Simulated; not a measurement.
# CsEuCl₃: which moments are parallel?

CsEuCl₃ in the tetragonal space group P4mm. Collinear spins, LDA+U. Red arrows stand for moments up, blue ones for moments down; the arrows' direction in space is only a way to draw them. Other atoms are drawn small. Thin lines mark a cell that repeats in the calculation.

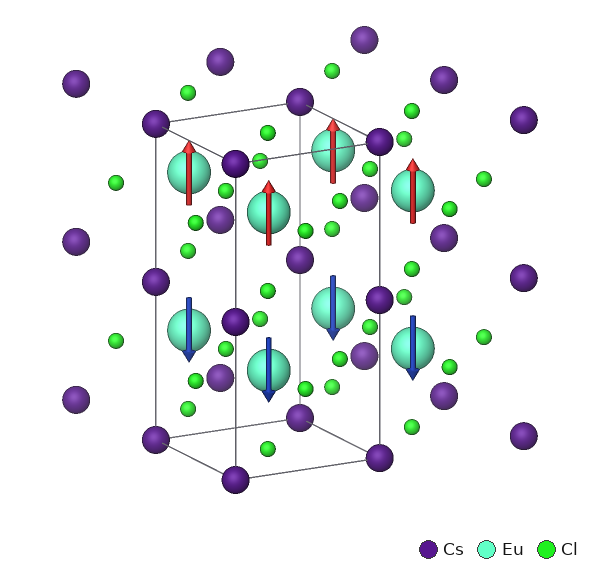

The Eu atoms carry 6.78 μB each, as the program attributes them to the atoms. Counted once each, as many moments point up as down, so the order is antiferromagnetic; the picture shows some atoms more than once. Seen from any one Eu atom, of the 4 Eu at 5.59 Å, 2 are parallel and 2 antiparallel; both Eu at 5.62 Å are parallel. One run doesn't tell whether another order has a lower energy.

Cost of the run (SCF, LDA+U, spin-polarised, CsEuCl3, 10 atoms, k-mesh 6×3×6, cutoff 420 eV): 42 s of wall time on 4 threads of Arm Neoverse V2, shared host.
